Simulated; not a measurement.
# Infrared lines of CsCl

CsCl (space group Pm3̄m, No. 221), a = 4.206 Å. Zone-centre modes computed with PBE by linear response, at the computed lattice constants. Each line is drawn with a width of 4 cm⁻¹, chosen for the plot; the lines are those of transverse modes, and the longitudinal ones of polar modes lie higher.

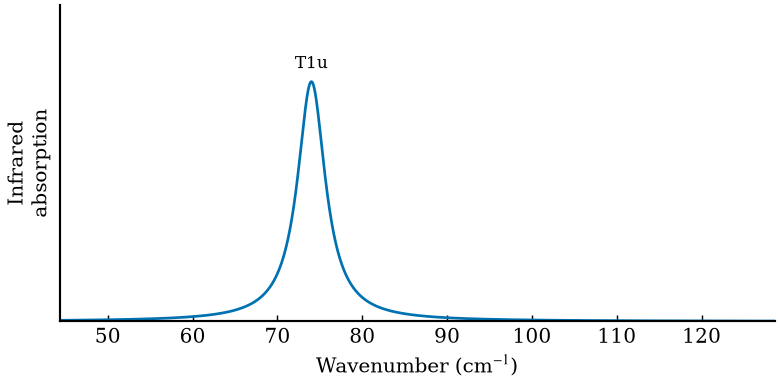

With two atoms in the primitive cell there are 3 optical modes. The two transverse ones lie at 74.0 cm⁻¹; the longitudinal one is lifted by its electric field. The vibrations raise the dielectric constant from 2.74 (electrons alone) to 10.27. By the Lyddane–Sachs–Teller relation the longitudinal partner of the single infrared mode then lies at 143 cm⁻¹.

Run time: 51 s on 4 threads of Intel Xeon at 2.50GHz (Skylake/Cascade Lake), shared host (DFPT phonons, PBE, CsCl, 2 atoms, k-mesh 6×6×6, cutoff 420 eV).
